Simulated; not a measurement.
# Nb on the Si site in SiO₂: how the atoms around it move

Nb on the Si site in SiO₂, a crystal with space group P3₁21: neutral, in a supercell of 72 atoms whose total spin moment was set to 1 μB. The atoms were relaxed with r²SCAN.

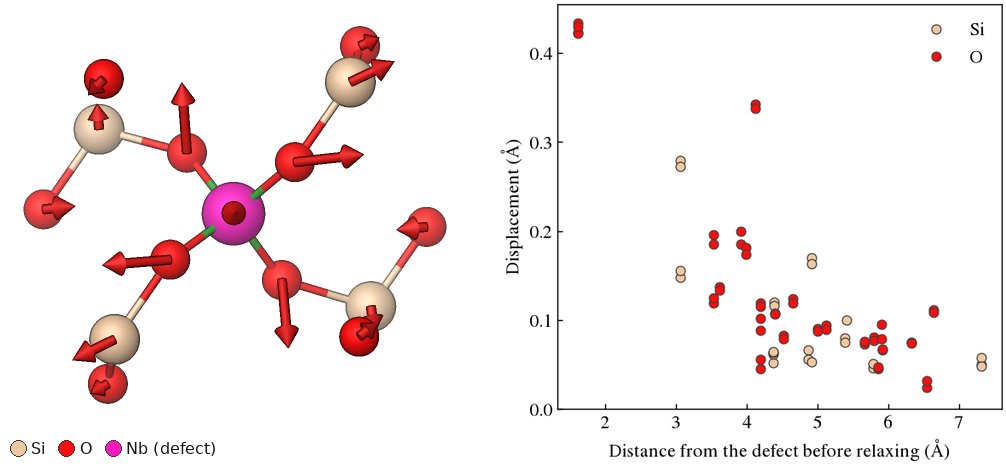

Left: the surroundings of the defect before relaxing, with arrows 3 times as long as the displacements. Right: how far each other atom moves.

The nearest neighbours of the Nb atom are four O. Their distance from it grows from 1.61 to 1.90 Å on average. Nb itself leaves the site's centre by 0.19 Å. The largest displacement of another atom is 0.43 Å; beyond 4.9 Å, half the shortest distance between a defect and its periodic image, no atom moves by more than 0.17 Å.

The run (relaxation of atoms, r2SCAN, spin-polarised, NbSi23O48, 72 atoms, k-mesh 1×1×1, cutoff 500 eV) took 3.2 min on 4 threads of Intel Xeon 6975P-C (Granite Rapids), shared host.
